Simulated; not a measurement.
# Si_i (6-fold void) (0) in a 108-atom cell of SiC (P6_3mc)

How does the lattice of SiC (P6_3mc) respond to Si_i (6-fold void) at charge 0, and which states lie at the filling edge? The model is a cell of 108 host atoms with 1 Si put in.

Method: plane-wave PAW DFT, r2SCAN; relaxation and single points of a defect supercell.

**1. The structure**

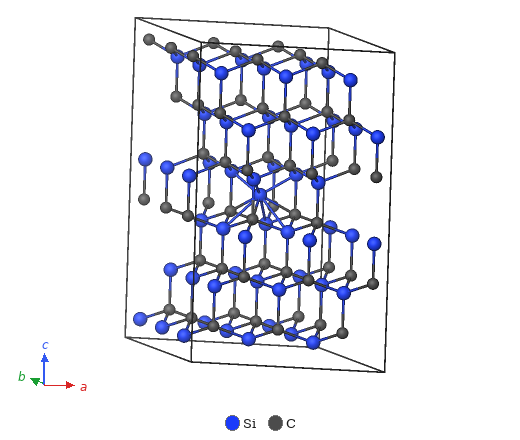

The cell as given, slightly off an axis (silicon blue, carbon dark grey).

The cell holds 109 atoms: 55 Si and 54 C. Cell: a = 9.236 Å, b = 9.236 Å, c = 15.108 Å, α = 90.0°, β = 90.0°, γ = 120.0°. It derives from SiC (space group P6_3mc). Nearest the centre at fractional (0.111, 0.222, 0.437): Si109 at 0.00 Å, Si5 at 2.01 Å, Si53 at 2.01 Å, Si17 at 2.01 Å, C8 at 2.01 Å, C56 at 2.01 Å, C20 at 2.01 Å, Si74 at 2.37 Å.

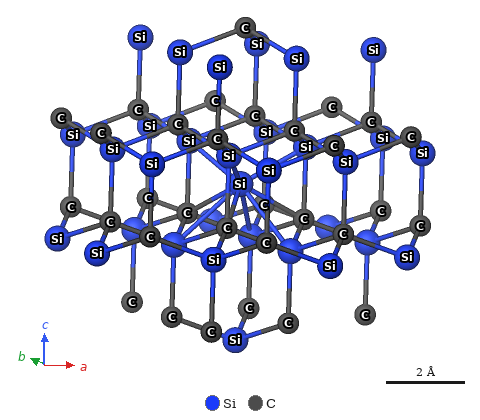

The atoms within 5 Å of the centre.

Screening for the image-charge correction: ε∞ = (7.09, 7.09, 7.35), ε0 = (10.43, 10.43, 10.95), computed on the host (DFPT, PBEsol, on the r2SCAN cell), and a cell off the functional's own equilibrium shifts the ionic part.

The cell's shortest repeat is 9.2 Å.

Spin is on, and the cell's moment is fixed at 2 μB.

**2. Relaxing the atoms, r2SCAN**

Each atom starts 0.05 Å or so off its site in a random direction: a symmetric start keeps its symmetry, and would miss off-centre moves and Jahn–Teller distortions. Forces are taken at one point at (¼, ¼, ¼). The moment is locked at 2 μB to get this spin state; other moments, where tried, are runs of their own.

The input, q0_M2.relax/input.yaml:

```yaml
crystal:
  lattice:
    - [3.07866498, 0.0, 0.0]
    - [-1.53933249, 2.66620208, 0.0]
    - [0.0, 0.0, 15.1078644]
  atoms:
    - { symbol: Si, position: [0.33333333, 0.66666667, 0.8329854] }
    - { symbol: Si, position: [0.66666667, 0.33333333, 0.3329854] }
    - { symbol: Si, position: [0.66666667, 0.33333333, 0.66650102] }
    - { symbol: Si, position: [0.33333333, 0.66666667, 0.16650102] }
    - { symbol: Si, position: [0.0, 0.0, 0.49972248] }
    - { symbol: Si, position: [0.0, 0.0, 0.99972248] }
    - { symbol: C, position: [0.0, 0.0, 0.87436694] }
    - { symbol: C, position: [0.0, 0.0, 0.37436694] }
    - { symbol: C, position: [0.33333333, 0.66666667, 0.70799668] }
    - { symbol: C, position: [0.66666667, 0.33333333, 0.20799668] }
    - { symbol: C, position: [0.66666667, 0.33333333, 0.54152848] }
    - { symbol: C, position: [0.33333333, 0.66666667, 0.04152848] }
  supercell: [3, 3, 1]
  defects:
    - { interstitial: { symbol: Si, position: [0.111111, 0.222222, 0.437048] } }
basis:
  ecutwfc: 500
  xc_grid: 2
hamiltonian:
  xc: r2scan
  pseudopotentials: { kind: paw, paw: { folder: soft_1 } }
kpoints:
  mp_grid: { grid: [1, 1, 1], shift: [0.25, 0.25, 0.25] }
magnetization:
  spin_polarized: true
  initial_magnetization: 2
  spin_locking: { lock_magnetization: hard }
scf:
  occupations: { method: fixed }
  max_iter: 80
output:
  forces: true
  charged_corrections:
    epsilon: [7.09, 7.09, 7.35]
    static_epsilon: [10.43, 10.43, 10.95]
relax:
  f_tol: 0.02
  max_steps: 80
  random_displacement: { amplitude: 0.05, seed: 5212 }
checkpoint:
  write: "../q0_M2.relax.run"
  compress: false
  write_wavefunctions: true
  write_every: 100000
```

The run is started by

```
$ dft run input.yaml --threads 4 --pin off --max-ram 15073MiB --backend cpu --events-out ev --progress --plain --runs-dir out
```

Numbers of over 12 decimals in the logs are rounded to 6 here.

Output:

```text
[... repeated set-up lines and file paths are left out, and long positions are rounded to six places ...]
Warning: This run holds its total moment fixed (magnetization.spin_locking.lock_magnetization: hard) and mixes its density by anderson or broyden (scf.mixing.algorithm, typed or taken by auto). [...]
Engine: dft, aarch64-unknown-linux-gnu
Pseudopotentials: kind: paw
Pseudopotential: Si, paw, valence charge 4, recommended cutoff 500 eV (meta_gga), soft_1/Si.paw
Pseudopotential: C, paw, valence charge 4, recommended cutoff 500 eV (meta_gga), soft_1/C.paw
Functional definition: r2SCAN
  parameter k0 = 0.174
  parameter k1 = 0.065
  parameter a1 = 4.9479
  exchange = r2scan_x(k0 = k0, k1 = k1, a1 = a1)
  correlation = r2scan_c
Crystal: 109 atoms, lattice volume = 1116.095 Å³
Basis set: ecut = 500 eV, 28399 PW (Γ), exchange–correlation on 144×144×240 points (8 copies of the dense FFT grid, shifted against one another)
Bands: 328, of which v1, the nominal top of the filled ones, is band 218 counted from 1 (217 counted from 0)
Symmetry: 1 space group operations
k-points: 1
Non-local potential: Si, projectors of the file, l = 0: 2, l = 1: 2, l = 2: 1
Non-local potential: C, projectors of the file, l = 0: 2, l = 1: 2, l = 2: 1
PAW form: soft (Blöchl's): semilocal exchange-correlation on the pseudo side does not see the compensation charge
PAW frozen core: Si, regenerated for the run's functional (the file was generated under x = pbe(κ = 0.804, μ = 0.219515), c = pbe(β = 0.066725))
PAW frozen core: C, regenerated for the run's functional (the file was generated under x = pbe(κ = 0.804, μ = 0.219515), c = pbe(β = 0.066725))
PAW one-centre angular grid: Si, 302 points (default); XC on 160 Gauss nodes
PAW one-centre angular grid: C, 302 points (default); XC on 219 of its mesh's 2255 points in the sphere
Initial density: superposition of atomic densities (chi_scale 0.1, normalization cell)
Starting moments: Σ|m| = 2 μB on 109 of 109 sites
Initial wavefunctions: pseudopotential atomic-orbital guess
Functional: x = r2scan, c = r2scan; τ floored in thin density (d = 2e-4 eV/Å³)
SCF iter   1: F=—  HF=-48829.577847 eV  |F-HF|=—  |Δ(HF+E_count)|=         —  Δρ=7.19e-2 (↑7.10e-2 ↓7.19e-2)  dr2=2.84e2  dr2_τ=7.44e0  dr2_m=2.29e-2  M=2.000 μB ∫|m|=2.001 μB  β_m=1.20  ethr=3.10e-3  ⟨swp⟩=5.0  Hψ=2248  notcnv=0  defer=210
preconditioner: auto → Resta (q_TF=auto, 2.333 Å⁻¹)  ε∞=3.9  [insulator: Δε(μ)=0.148 eV  Ē_g=13.735 eV  n_scr=244 (ndim 8)  ℏωp=23.2 eV  f_vac=0.000  ε∞_Penn≈3.9]
spin=Collinear: Resta preconditioning applied to the charge; magnetization (m = ρ↑ − ρ↓) channel mixes plain (no charge-response kernel on spin).
SCF iter   2: F=—  HF=-48773.975964 eV  |F-HF|=—  |Δ(HF+E_count)|=    5.56e1  Δρ=4.16e-2 (↑4.15e-2 ↓4.16e-2)  dr2=9.24e1  dr2_τ=3.84e-1  dr2_m=2.06e-3  M=2.000 μB ∫|m|=2.088 μB  β_m=1.20  ethr=3.10e-3  ⟨swp⟩=3.0  Hψ=1124  notcnv=0  defer=213  κ⁻¹=1.0e0(r=1)
SCF iter   3: F=—  HF=-48756.595870 eV  |F-HF|=—  |Δ(HF+E_count)|=    1.74e1  Δρ=1.57e-2 (↑1.57e-2 ↓1.57e-2)  dr2=7.82e0  dr2_τ=3.42e-2  dr2_m=1.16e-3  M=2.000 μB ∫|m|=2.183 μB  β_m=1.20  ethr=3.10e-3  ⟨swp⟩=3.0  Hψ=1013  notcnv=0  defer=213  κ⁻¹=6.1e-2(r=2)
SCF iter   4: F=—  HF=-48757.281304 eV  |F-HF|=—  |Δ(HF+E_count)|=   6.85e-1  Δρ=1.03e-2 (↑1.03e-2 ↓1.03e-2)  dr2=2.72e0  dr2_τ=1.45e-2  dr2_m=4.67e-4  M=2.000 μB ∫|m|=2.159 μB  β_m=1.20  ethr=1.79e-3  ⟨swp⟩=3.0  Hψ=964  notcnv=0  defer=216  κ⁻¹=4.1e-3(r=3)
SCF iter   5: F=—  HF=-48757.740241 eV  |F-HF|=—  |Δ(HF+E_count)|=   4.59e-1  Δρ=1.65e-3 (↑1.62e-3 ↓1.65e-3)  dr2=2.03e-1  dr2_τ=8.31e-4  dr2_m=6.66e-4  M=2.000 μB ∫|m|=2.124 μB  β_m=1.20  ethr=6.25e-4  ⟨swp⟩=3.5  Hψ=892  notcnv=0  defer=215  κ⁻¹=9.8e-5(r=4)
SCF iter   6: F=—  HF=-48757.741345 eV  |F-HF|=—  |Δ(HF+E_count)|=   1.10e-3  Δρ=8.72e-4 (↑8.72e-4 ↓7.71e-4)  dr2=5.30e-2  dr2_τ=4.90e-4  dr2_m=1.36e-3  M=2.000 μB ∫|m|=2.131 μB  β_m=1.20  ethr=4.65e-5  ⟨swp⟩=4.5  Hψ=898  notcnv=0  defer=216  κ⁻¹=6.3e-5(r=5)
SCF iter   7: F=—  HF=-48757.746895 eV  |F-HF|=—  |Δ(HF+E_count)|=   5.55e-3  Δρ=5.36e-4 (↑5.36e-4 ↓5.00e-4)  dr2=1.65e-2  dr2_τ=5.27e-5  dr2_m=2.12e-4  M=2.000 μB ∫|m|=2.125 μB  β_m=1.20  ethr=1.22e-5  ⟨swp⟩=3.5  Hψ=1005  notcnv=0  defer=216  κ⁻¹=1.3e-5(r=6)
SCF iter   8: F=—  HF=-48757.747964 eV  |F-HF|=—  |Δ(HF+E_count)|=   1.07e-3  Δρ=2.85e-4 (↑2.68e-4 ↓2.85e-4)  dr2=2.50e-3  dr2_τ=1.29e-5  dr2_m=3.51e-5  M=2.000 μB ∫|m|=2.126 μB  β_m=1.20  ethr=3.80e-6  ⟨swp⟩=4.0  Hψ=896  notcnv=0  defer=216  κ⁻¹=5.6e-6(r=7)
SCF iter   9: F=—  HF=-48757.748118 eV  |F-HF|=—  |Δ(HF+E_count)|=   1.54e-4  Δρ=1.75e-4 (↑1.71e-4 ↓1.75e-4)  dr2=9.71e-4  dr2_τ=4.36e-6  dr2_m=3.59e-6  M=2.000 μB ∫|m|=2.126 μB  β_m=1.20  ethr=5.73e-7  ⟨swp⟩=2.0  Hψ=939  notcnv=0  defer=216  κ⁻¹=1.5e-6(r=8)
SCF iter  10: F=—  HF=-48757.748480 eV  |F-HF|=—  |Δ(HF+E_count)|=   3.63e-4  Δρ=3.79e-5 (↑3.79e-5 ↓3.73e-5)  dr2=6.76e-5  dr2_τ=3.93e-7  dr2_m=3.21e-6  M=2.000 μB ∫|m|=2.126 μB  β_m=1.20  ethr=2.23e-7  ⟨swp⟩=2.5  Hψ=884  notcnv=0  defer=216  κ⁻¹=5.9e-7(r=8)
SCF iter  11: F=—  HF=-48757.748503 eV  |F-HF|=—  |Δ(HF+E_count)|=   2.23e-5  Δρ=1.97e-5 (↑1.95e-5 ↓1.97e-5)  dr2=1.77e-5  dr2_τ=6.59e-8  dr2_m=1.45e-7  M=2.000 μB ∫|m|=2.125 μB  β_m=1.20  ethr=1.55e-8  ⟨swp⟩=2.0  Hψ=987  notcnv=0  defer=216  κ⁻¹=1.9e-6(r=8)
SCF iter  12: F=—  HF=-48757.748499 eV  |F-HF|=—  |Δ(HF+E_count)|=   3.11e-6  Δρ=9.63e-6 (↑9.63e-6 ↓9.33e-6)  dr2=4.15e-6  dr2_τ=1.68e-8  dr2_m=9.12e-8  M=2.000 μB ∫|m|=2.125 μB  β_m=1.20  ethr=2.29e-9  ⟨swp⟩=4.0  Hψ=1864  notcnv=0  κ⁻¹=1.4e-6(r=8)
SCF iter  13: F=-48757.748499 eV  HF=-48757.748499 eV  |F-HF|=9.89e-8  |Δ(HF+E_count)|=   1.66e-7  Δρ=5.84e-6 (↑5.81e-6 ↓5.84e-6)  dr2=1.22e-6  dr2_τ=6.51e-9  dr2_m=1.44e-8  M=2.000 μB ∫|m|=2.125 μB  ethr=9.52e-10  ⟨swp⟩=3.5  Hψ=1483  notcnv=0
SCF 1 converged in 13 iterations: F = -48757.748499 eV  dr2 = 1.22e-6
  greatest PAW one-centre occupation: 0.779 electrons in one spin orbital (limit 2), on the Si atom at site 108 (counted from 0), in its partial waves of l = 0
relax step   1: F+E_penalty+E_count = -48757.74849917 eV  Δ(F+E_penalty+E_count) = +0.000e0 eV  max|allowed force component| = 7.406e0 eV/Å  Δτ_max = 0.0000 Å  (13 SCF iters, dr2 threshold 1.00e-5 eV, accepted)
[... the SCF cycles and remarks between the steps are left out from here to the last step ...]
relax step   2: F+E_penalty+E_count = -48762.81916554 eV  Δ(F+E_penalty+E_count) = -5.071e0 eV  max|allowed force component| = 3.160e0 eV/Å  Δτ_max = 0.1268 Å  (9 SCF iters, dr2 threshold 1.00e-4 eV, accepted)
relax step   3: F+E_penalty+E_count = -48764.71986506 eV  Δ(F+E_penalty+E_count) = -1.901e0 eV  max|allowed force component| = 4.983e-1 eV/Å  Δτ_max = 0.2000 Å  (7 SCF iters, dr2 threshold 1.00e-4 eV, accepted)
relax step   4: F+E_penalty+E_count = -48764.80525441 eV  Δ(F+E_penalty+E_count) = -8.539e-2 eV  max|allowed force component| = 4.631e-1 eV/Å  Δτ_max = 0.1223 Å  (8 SCF iters, dr2 threshold 1.55e-5 eV, accepted)
relax step   5: F+E_penalty+E_count = -48764.83516543 eV  Δ(F+E_penalty+E_count) = -2.991e-2 eV  max|allowed force component| = 1.670e-1 eV/Å  Δτ_max = 0.0545 Å  (7 SCF iters, dr2 threshold 1.34e-5 eV, accepted)
relax step   6: F+E_penalty+E_count = -48764.84902772 eV  Δ(F+E_penalty+E_count) = -1.386e-2 eV  max|allowed force component| = 5.692e-2 eV/Å  Δτ_max = 0.0163 Å  (7 SCF iters, dr2 threshold 3.63e-6 eV, accepted)
SCF iter   1: F=—  HF=-48764.849864 eV  |F-HF|=—  |Δ(HF+E_count)|=         —  Δρ=6.68e-5 (↑6.68e-5 ↓6.52e-5)  dr2=2.27e-4  dr2_τ=3.70e-5  dr2_m=1.75e-6  M=2.000 μB ∫|m|=2.109 μB  β_m=1.20  ethr=7.51e-7  ⟨swp⟩=5.0  Hψ=1252  notcnv=0  defer=216
SCF iter   2: F=—  HF=-48764.849876 eV  |F-HF|=—  |Δ(HF+E_count)|=   1.26e-5  Δρ=4.77e-5 (↑4.77e-5 ↓4.71e-5)  dr2=1.11e-4  dr2_τ=1.17e-7  dr2_m=1.14e-7  M=2.000 μB ∫|m|=2.109 μB  β_m=1.20  ethr=5.21e-8  ⟨swp⟩=2.0  Hψ=1108  notcnv=0  defer=216  κ⁻¹=1.0e0(r=1)
SCF iter   3: F=—  HF=-48764.849823 eV  |F-HF|=—  |Δ(HF+E_count)|=   5.35e-5  Δρ=2.29e-5 (↑2.25e-5 ↓2.29e-5)  dr2=2.39e-5  dr2_τ=4.46e-8  dr2_m=2.24e-8  M=2.000 μB ∫|m|=2.109 μB  β_m=1.20  ethr=2.54e-8  ⟨swp⟩=2.0  Hψ=886  notcnv=0  defer=206  κ⁻¹=2.2e-1(r=2)
SCF iter   4: F=—  HF=-48764.849396 eV  |F-HF|=—  |Δ(HF+E_count)|=   4.27e-4  Δρ=9.15e-6 (↑8.77e-6 ↓9.15e-6)  dr2=4.49e-6  dr2_τ=9.36e-9  dr2_m=1.11e-8  M=2.000 μB ∫|m|=2.109 μB  β_m=1.20  ethr=5.49e-9  ⟨swp⟩=2.0  Hψ=832  notcnv=0  defer=206  κ⁻¹=1.5e-2(r=3)
SCF iter   5: F=—  HF=-48764.849396 eV  |F-HF|=—  |Δ(HF+E_count)|=   2.02e-7  Δρ=3.52e-6 (↑3.52e-6 ↓3.40e-6)  dr2=4.59e-7  dr2_τ=1.92e-9  dr2_m=5.78e-9  M=2.000 μB ∫|m|=2.109 μB  β_m=1.20  ethr=1.03e-9  ⟨swp⟩=2.0  Hψ=886  notcnv=0  defer=206  κ⁻¹=1.3e-3(r=4)
SCF iter   6: F=—  HF=-48764.849396 eV  |F-HF|=—  |Δ(HF+E_count)|=   1.27e-7  Δρ=1.95e-6 (↑1.90e-6 ↓1.95e-6)  dr2=1.40e-7  dr2_τ=4.87e-10  dr2_m=1.12e-9  M=2.000 μB ∫|m|=2.109 μB  β_m=1.20  ethr=2.29e-11  ⟨swp⟩=4.5  Hψ=1973  notcnv=0  κ⁻¹=4.9e-4(r=5)
SCF iter   7: F=-48764.849396 eV  HF=-48764.849396 eV  |F-HF|=6.42e-9  |Δ(HF+E_count)|=   3.34e-8  Δρ=8.78e-7 (↑8.58e-7 ↓8.78e-7)  dr2=2.62e-8  dr2_τ=1.15e-10  dr2_m=4.07e-10  M=2.000 μB ∫|m|=2.109 μB  ethr=2.29e-11  ⟨swp⟩=4.0  Hψ=1699  notcnv=0
SCF 7 converged in 7 iterations: F = -48764.849396 eV  dr2 = 2.62e-8
relax step   7: F+E_penalty+E_count = -48764.84939592 eV  Δ(F+E_penalty+E_count) = -3.682e-4 eV  max|allowed force component| = 1.656e-2 eV/Å  Δτ_max = 0.0019 Å  (7 SCF iters, accepted)
NSCF: frozen V_eff on 1 k-points
the band table was solved once a step of the walk had ended and its energy, with any forces and stress, was formed, with the checks that follow a solve (3482 applications of the Hamiltonian). They found nothing against the state; [...]
iter 1 solved again at ethr=6.00e-12 eV; its pass at ethr=3.10e-3 eV (dr2=2.62e-8 eV) is discarded
SCF iter   1: F=—  HF=-48764.849396 eV  |F-HF|=—  |Δ(HF+E_count)|=         —  Δρ=8.78e-7 (↑8.58e-7 ↓8.78e-7)  dr2=2.62e-8  dr2_τ=1.15e-10  dr2_m=4.06e-10  M=2.000 μB ∫|m|=2.109 μB  β_m=1.20  ethr=6.00e-12  ⟨swp⟩=1.0  Hψ=1826  notcnv=0
SCF iter   2: F=-48764.849396 eV  HF=-48764.849396 eV  |F-HF|=5.27e-9  |Δ(HF+E_count)|=   4.33e-9  Δρ=6.45e-7 (↑6.30e-7 ↓6.45e-7)  dr2=1.42e-8  dr2_τ=5.72e-11  dr2_m=2.31e-11  M=2.000 μB ∫|m|=2.109 μB  ethr=6.00e-12  ⟨swp⟩=3.0  Hψ=1103  notcnv=0
SCF 8 converged in 2 iterations: F = -48764.849396 eV  dr2 = 1.42e-8
NSCF: frozen V_eff on 1 k-points
the band table was solved once a step of the walk had ended and its energy, with any forces and stress, was formed, with the checks that follow a solve (2139 applications of the Hamiltonian). They found nothing against the state; [...]
SCF converged after 2 iterations
Stability not checked: this state was not tested for a lower state beside it, because the mixer in use, unlike msr1, does not test its closes by its own steps (another_mixer; see scf.mixing.algorithm and scf.lower_state_search)
Magnetization: 2.0000 μB (219.0000 up, 217.0000 down)
Absolute magnetization: 2.1144 μB (∫|ρ↑−ρ↓|, with the PAW one-centre terms)
Spin contamination: 0.0037 ħ² per cell (⟨S²⟩ above its minimum at these occupations)
Per-site moments (μB) at R_I (Å): [(0.000826566, 0.774352), (0.012968, 0.747506), (0.00123021, 0.773898), [... 106 left out ...]
Free energy (F): -48764.849396 eV
Harris-Foulkes:  -48764.849396 eV  (|F-HF|=5.27e-9)
Internal energy: -48764.849396 eV  (E = F + TS)
E sigma→0 (E₀):  -48764.849396 eV
Fermi energy:    12.147943 (↑ 12.147943, ↓ 10.705090) eV
--- Per-component energies (eV) ---
  E_band       = 1435.370621
  E_kinetic    = 7281.204873
  E_local      = -5094.591595  (includes V_loc(G=0)·N_el)
  E_nonlocal   = 2404.366820
  E_hartree    = 1740.494527
  E_xc         = -5540.931900
  E_vxc        = -6429.450446  (∫ρ·V_xc dr)
  E_paw        = -33993.220568  (= ΣΔE_a)
  E_vpaw       = -506.855216  (= ΣTr[D̂ρ^β])
  E_aug_tail   = 0.000813  (compensation charges beyond the density's cutoff)
  E_vtau       = 299.706147  (kinetic-family band-sum trace: ∫τ·v_τ [+ j·A + Jᵃ·Aᵃ] dr)
  E_ewald      = -15556.630756
  E_core_change = -5.541610  (= ΣΔE_core)
  E_smearing   = -0.000000  (= −TS)
  E_closure    = -0.000000  (closes the sum)
  Σ components = -48764.849396   (vs F -48764.849396, Δ=0.00e0)
--- Forces (eV/Å), atoms counted from 1 ---
  atom   1  Si    -0.00017405    -0.00050908    -0.00208281
  atom   2  Si     0.00447983     0.00241919    -0.00356789
  [... 2 atoms left out ...]
  atom   5  Si     0.00206794    -0.00237834    -0.00604816
  [... 2 atoms left out ...]
  atom   8  C     -0.00738059     0.00768850    -0.00928526
  [... 5 atoms left out ...]
  atom  14  Si     0.01608570     0.00823917    -0.00397030
  [... 2 atoms left out ...]
  atom  17  Si    -0.00274392     0.00301804    -0.00319428
  [... 2 atoms left out ...]
  atom  20  C      0.00779721    -0.00633930    -0.00430830
  [... 32 atoms left out ...]
  atom  53  Si    -0.00484183    -0.00249016    -0.00500885
  [... 2 atoms left out ...]
  atom  56  C     -0.00786033    -0.00037844    -0.01321057
  [... 17 atoms left out ...]
  atom  74  Si     0.00184371    -0.01561534    -0.00389227
  [... 34 atoms left out ...]
  atom 109  Si    -0.00361806     0.00535625     0.01636394
  max |Σ_I F_I| component: 1.92e-2 eV/Å
--- Band table (eV) ---
  k-point 0 ↑: bands = ["-7.1782", "-6.2315", "-6.0317", "-5.9196", [... 320 left out ...] "18.2708", "18.2835", "18.3078", "18.3477"]
  k-point 0 ↓: bands = ["-7.0902", "-6.1923", "-6.0027", "-5.8767", [... 320 left out ...] "18.3045", "18.3202", "18.3427", "18.3892"]
--- Relaxed structure (7 steps of the walk, 7 accepted, 0 SCFs on fresh bases) ---
  F+E_penalty+E_count = -48764.84939592 eV   max|allowed force component| = 1.656e-2 eV/Å
  atoms:
    - { symbol: Si, position: [0.112182, 0.221398, 0.834261] }
    - { symbol: Si, position: [0.232047, 0.101787, 0.323660] }
    [... 2 atoms left out ...]
    - { symbol: Si, position: [-0.001500, 0.000579, 0.507506] }
    [... 2 atoms left out ...]
    - { symbol: C, position: [-0.001532, 0.001247, 0.372950] }
    [... 5 atoms left out ...]
    - { symbol: Si, position: [0.232411, 0.467999, 0.323434] }
    [... 2 atoms left out ...]
    - { symbol: Si, position: [-0.000604, 0.334197, 0.507878] }
    [... 2 atoms left out ...]
    - { symbol: C, position: [-0.001591, 0.335784, 0.373373] }
    [... 32 atoms left out ...]
    - { symbol: Si, position: [0.332590, 0.334743, 0.507488] }
    [... 2 atoms left out ...]
    - { symbol: C, position: [0.332335, 0.335154, 0.373015] }
    [... 17 atoms left out ...]
    - { symbol: Si, position: [0.865647, 0.101261, 0.323423] }
    [... 34 atoms left out ...]
    - { symbol: Si, position: [0.109637, 0.223880, 0.408370] }
```

Elapsed: 8.3 min, on 4 threads of Arm Neoverse V2, shared host; peak memory 5.3 GiB.

[end of part 1 of 2]

[Logs are printed without paths, hosts, clocks, repeated set-up lines and the standing remarks that a program may print on its own settings, such as how far it seeks lower states.]

[Hosts, paths, dates, database ids (printed as entryN), source tags and the programs' standing remarks are cut or masked in the printed files.]

[A defect's name tells the site on which it was built; relaxed atoms can leave that site.]

[For some hosts the program warned that the k-mesh of the response run may be too coarse for force constants and the static dielectric constant; such warnings are not shown here.]
